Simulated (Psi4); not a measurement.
# C2H4F2 (1,1-difluoroethane) at PBE0/6-311+G(d,p)

Aim: the energy change on altering one bond length of C2H4F2 (1,1-difluoroethane) at PBE0/6-311+G**, from 2 runs. 

The results are computed with Psi4 1.11.

1 further run of the same task is left out (set aside as unsound or not needed).

**The experiment to reproduce.**

NIST CCCBDB quotes, for the gas: dipole moment 2.27 D.

The runs below are set against these values where they give the same quantity.

## (1) Starting point

The species is C2H4F2 (8 atoms), meant as a singlet with charge 0. As SMILES, `CC(F)F`. The shape is that of a PBE0-D4/def2-TZVP optimisation.

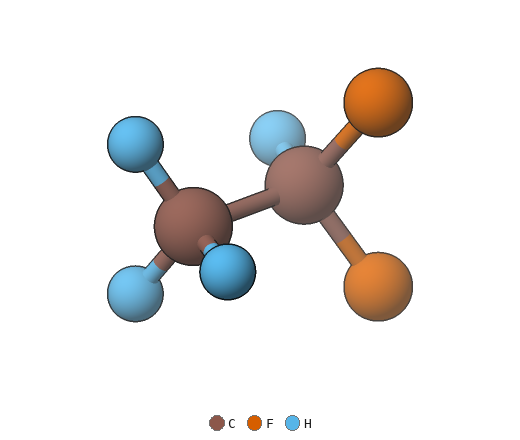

The structure, seen from a chosen angle (carbon brown, fluorine orange, hydrogen blue).

## (2) A single-point energy at PBE0/6-311+G(d,p)

Input file input.json:

```json
{
  "schema_name": "qcschema_input",
  "schema_version": 1,
  "molecule": {
    "schema_name": "qcschema_molecule",
    "schema_version": 2,
    "symbols": ["C", "C", "F", "F", "H", "H", "H", "H"],
    "geometry": [0.0062361, 1.46945103, 0.04403062, -0.09826576, -1.3572013, -0.01549575, 1.74894153, -2.34968546, 1.47228562, 0.31785193, -2.21494799, -2.40354266, 1.85457722, 2.10118648, -0.61491688, -0.29706495, 2.14068175, 1.96871668, -1.45697884, 2.24990792, -1.1791891, -1.90125345, -2.14748477, 0.62266476],
    "molecular_charge": 0,
    "molecular_multiplicity": 1,
    "fix_symmetry": "c1",
    "fix_com": true,
    "fix_orientation": true
  },
  "driver": "energy",
  "model": {
    "method": "pbe0",
    "basis": "6-311+G**"
  },
  "keywords": {
    "reference": "rks",
    "puream": true,
    "e_convergence": 1e-09,
    "d_convergence": 1e-08,
    "scf_type": "pk",
    "dft_radial_points": 99,
    "dft_spherical_points": 590
  }
}
```

Command:

```
$ psi4 --qcschema input.json -n 1 --memory 1600MB
```

stdout:

```text
[...]
  Running in c1 symmetry.
[...]
  Nuclear repulsion =  132.710582025811732
[...]
  Multiplicity = 1
[...]
  Nalpha       = 17
  Nbeta        = 17
[...]
    Number of basis functions: 112
[...]
   @RKS iter   1:  -277.90113253947777   -2.70386e-01   6.12933e-03 DIIS/ADIIS
[...]
   @RKS iter  11:  -278.11083819918781   -5.11591e-13   8.13331e-09 DIIS
[...]
    Orbital Energies [Eh]
    ---------------------
    Doubly Occupied:
       1A    -24.776354     2A    -24.776320     3A    -10.386185
       4A    -10.234991     5A     -1.292206     6A     -1.231944
       7A     -0.807183     8A     -0.677433     9A     -0.578458
      10A     -0.570896    11A     -0.528487    12A     -0.457446
      13A     -0.442238    14A     -0.431868    15A     -0.415852
      16A     -0.409842    17A     -0.359012
[...]
  @RKS Final Energy:  -278.11083819918781
   => Energetics <=
    Nuclear Repulsion Energy =            132.7105820258117319
    One-Electron Energy =                -647.0391253939367289
    Two-Electron Energy =                 261.2574993994026045
    DFT Exchange-Correlation Energy =     -25.0397942304653895
    Empirical Dispersion Energy =           0.0000000000000000
    VV10 Nonlocal Energy =                  0.0000000000000000
    Total Energy =                       -278.1108381991878105
[...]
 Multipole Moments:
 ------------------------------------------------------------------------------------
     Multipole            Electronic (a.u.)      Nuclear  (a.u.)        Total (a.u.)
 ------------------------------------------------------------------------------------
 L = 1.  Multiply by 2.5417464519 to convert [e a0] to [Debye]
 Dipole X            :        -16.8539622           16.2482432           -0.6057191
 Dipole Y            :         36.7461979          -36.0639113            0.6822866
 Dipole Z            :          7.6603870           -7.4128287            0.2475583
 Magnitude           :                                                    0.9453548
[...]
```

The result, in JSON:

```text
{
 "driver": "energy",
 "model": {
  "method": "pbe0",
  "basis": "6-311+G**"
 },
 "success": true,
 "return_result": -278.1108381991878,
 "properties": {
  "calcinfo_nbasis": 112,
  "calcinfo_nmo": 112,
  "calcinfo_nalpha": 17,
  "calcinfo_nbeta": 17,
  "calcinfo_natom": 8,
  "nuclear_repulsion_energy": 132.71058202581173,
  "return_energy": -278.1108381991878,
  "scf_one_electron_energy": -647.0391253939367,
  "scf_two_electron_energy": 261.2574993994026,
  "scf_xc_energy": -25.03979423046539,
  "scf_dipole_moment": [-0.6057190725819446, 0.6822865628098356, 0.24755831316711507],
  "scf_total_energy": -278.1108381991878,
  "scf_iterations": 11
 }
}
```

Run time: 22 s. Hardware: 1 thread of Intel Xeon Platinum 8488C (Sapphire Rapids), shared host; peak memory 0.65 GiB.

## (3) The distorted shape: energy and forces at PBE0/6-311+G(d,p)

Input file input.inp:

```
memory 1600 MB

molecule {
  0 1
  C      0.480309     0.986682    -0.145536
  C      0.425009    -0.509118    -0.177036
  F      1.402509    -1.034318     0.610264
  F      0.645209    -0.963018    -1.440736
  H      1.458409     1.320982    -0.494236
  H      0.319809     1.341882     0.872964
  H     -0.293991     1.399682    -0.792836
  H     -1.006100    -1.136400     0.329500
  symmetry c1
}

set basis 6-311+G**
set puream true
set e_convergence 1e-09
set d_convergence 1e-08
set scf_type pk
set dft_radial_points 99
set dft_spherical_points 590

gradient("pbe0")
print_variables()
```

Command:

```
$ psi4 -n 1 input.inp input.out
```

input.out:

```text
[...]
  Running in c1 symmetry.
[...]
  Nuclear repulsion =  130.551355021501649
[...]
  Multiplicity = 1
[...]
  Nalpha       = 17
  Nbeta        = 17
[...]
    Number of basis functions: 112
[...]
   @RKS iter   1:  -277.80295508748395   -3.30282e-01   6.36474e-03 DIIS/ADIIS
[...]
   @RKS iter  10:  -278.03689656383187   -2.42721e-11   8.37704e-09 DIIS
[...]
    Orbital Energies [Eh]
    ---------------------
    Doubly Occupied:
       1A    -24.792249     2A    -24.792213     3A    -10.428225
       4A    -10.244052     5A     -1.303890     6A     -1.244371
       7A     -0.808636     8A     -0.670080     9A     -0.582241
      10A     -0.546864    11A     -0.537801    12A     -0.466128
      13A     -0.448253    14A     -0.441289    15A     -0.419006
      16A     -0.414056    17A     -0.322234
[...]
  @RKS Final Energy:  -278.03689656383187
   => Energetics <=
    Nuclear Repulsion Energy =            130.5513550215016494
    One-Electron Energy =                -642.4825356305416335
    Two-Electron Energy =                 258.8194507939821278
    DFT Exchange-Correlation Energy =     -24.9251667487740427
    Empirical Dispersion Energy =           0.0000000000000000
    VV10 Nonlocal Energy =                  0.0000000000000000
    Total Energy =                       -278.0368965638318741
[...]
 Multipole Moments:
 ------------------------------------------------------------------------------------
     Multipole            Electronic (a.u.)      Nuclear  (a.u.)        Total (a.u.)
 ------------------------------------------------------------------------------------
 L = 1.  Multiply by 2.5417464519 to convert [e a0] to [Debye]
 Dipole X            :          2.5524208           -2.9014130           -0.3489922
 Dipole Y            :         -4.6692739            5.4532016            0.7839277
 Dipole Z            :         -1.1046456            1.2609561            0.1563105
 Magnitude           :                                                    0.8722220
[...]
  -Total Gradient:
     Atom            X                  Y                   Z
    ------   -----------------  -----------------  -----------------
       1        0.009715048234     0.002842831641    -0.003546583444
       2        0.049000807099     0.030970722073    -0.016960216659
       3        0.013487503121    -0.000804854304     0.005787090994
       4        0.006476946692    -0.000153255168    -0.013232724192
       5       -0.001970047350     0.001243999855     0.000779494500
       6        0.000045285637     0.000076273592    -0.000157056264
       7        0.000168508932     0.000053444357     0.000122106218
       8       -0.076944995901    -0.034230700862     0.027215572589
[...]
```

Wall time 28 s (1 thread of Intel Xeon Platinum 8488C (Sapphire Rapids), shared host); peak memory 0.65 GiB.

## (4) Results

Level: PBE0/6-311+G**.

| quantity | value |
| --- | --- |
| first shape: total energy | -278.11084 Eh |
| first shape: dipole moment | 2.40 D |
| first shape: HOMO energy | -9.77 eV |
| first shape: LUMO energy | 0.40 eV |
| first shape: HOMO–LUMO gap | 10.17 eV |
| distorted shape: total energy | -278.03690 Eh |
| distorted shape: dipole moment | 2.22 D |
| distorted shape: HOMO energy | -8.77 eV |
| distorted shape: LUMO energy | -0.81 eV |
| distorted shape: HOMO–LUMO gap | 7.96 eV |
| distorted shape: largest force on an atom | 4.551 eV/Å |
| energy change with the C2–H8 bond stretched from 1.095 to 1.643 Å | 2.012 eV |

In words: With the C2–H8 bond stretched from 1.095 to 1.643 Å the energy rises by 2.01 eV (194 kJ/mol). The first shape isn't relaxed at this level, so the change isn't measured from a minimum. Experiment gives 2.27 D for the dipole moment (NIST CCCBDB), so the computed value is 0.13 D (6 %) too high.
